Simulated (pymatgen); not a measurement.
# X-ray and neutron powder patterns of AlFe₃

AlFe₃ (space group Fm3̄m, No. 225), with a = 5.774 Å (computed by DFT). Both patterns were computed from this one structure by kinematic theory, for Co Kα radiation (1.7903 Å) and neutrons of 1.225 Å (nuclear scattering alone). The axis Q = 4π sin θ/λ doesn’t depend on the wavelength, so lines of the same planes stand at the same place.

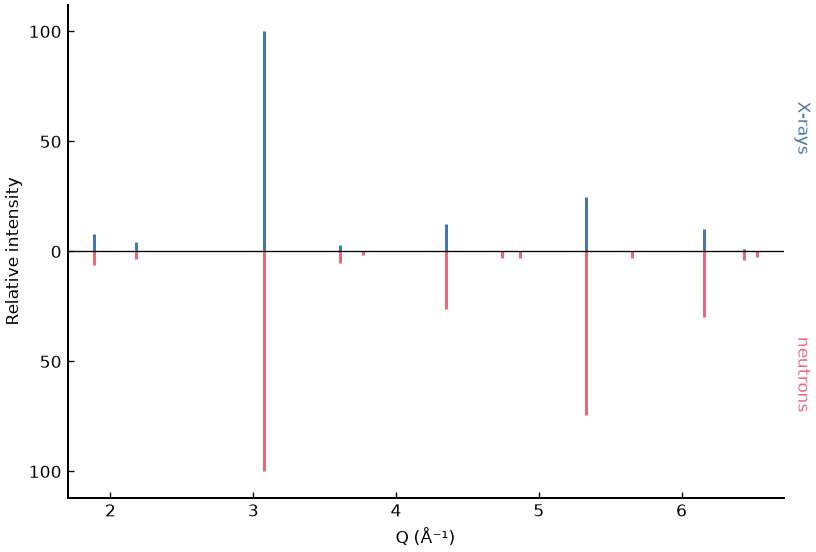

(220), at d = 2.042 Å, is the strongest line with both in the range shown. (422) goes from 25 % with X-rays to 74 % with neutrons. X-rays scatter from electrons, so Fe with 26 of them outweighs Al with 13, and the atoms' scattering falls off towards high Q. Neutrons scatter from nuclei, without such a fall-off, and with scattering lengths that have nothing to do with the number of electrons: 9.4 fm for Fe and 3.4 fm for Al. The X-ray pattern was computed with B factors of 1.5 to 2.1 Å², the neutron pattern with the atoms at rest. Both patterns are scaled to their strongest line in the range shown; lines under about 1 % are missing. The structure is taken as given: this run doesn't tell whether it is the form that the compound takes at room conditions.

What the underlying runs cost (pymatgen, AlFe3), all on 1 thread of Arm Neoverse N1, shared host:

| run | wall time |
| --- | --- |
| X-ray powder pattern | 2.2 s |
| neutron powder pattern | 2.8 s |
